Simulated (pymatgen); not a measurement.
# What a change of the lattice constants does to the lines of Cu₂Se

Cu₂Se, cubic, space group F4̄3m (No. 216); a = 5.840 Å. Kinematic patterns for X-rays of 0.4592 Å, computed for this cell and for copies with all axes scaled by +0.5 % and +1.0 %.

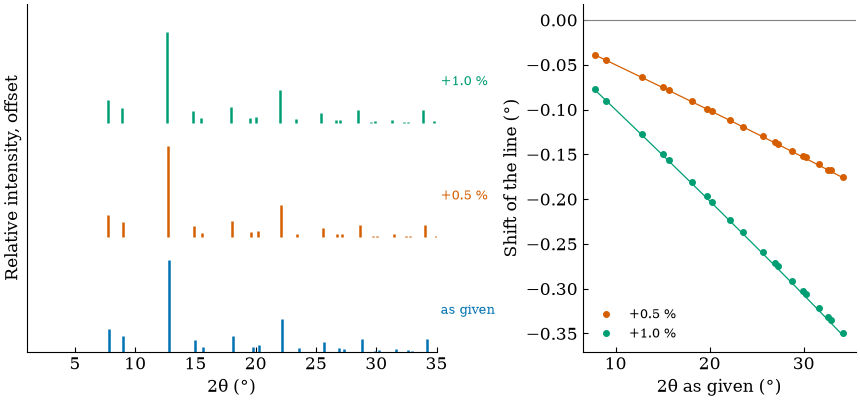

When every axis grows by 1.0 %, (111) at 7.81° moves by −0.08° and (642) at 34.22° by −0.35°. Differentiating Bragg's law gives Δ(2θ) = −2 tan θ · Δd/d (the curves on the right), so the same strain shifts lines at high angles most. That's why lattice constants are best taken from them.

Measured cost of the runs behind these results (pymatgen, X-ray powder pattern, Cu2Se): 3 runs, 1.4 to 1.5 s each, on 1 thread of Arm Neoverse V2, shared host.
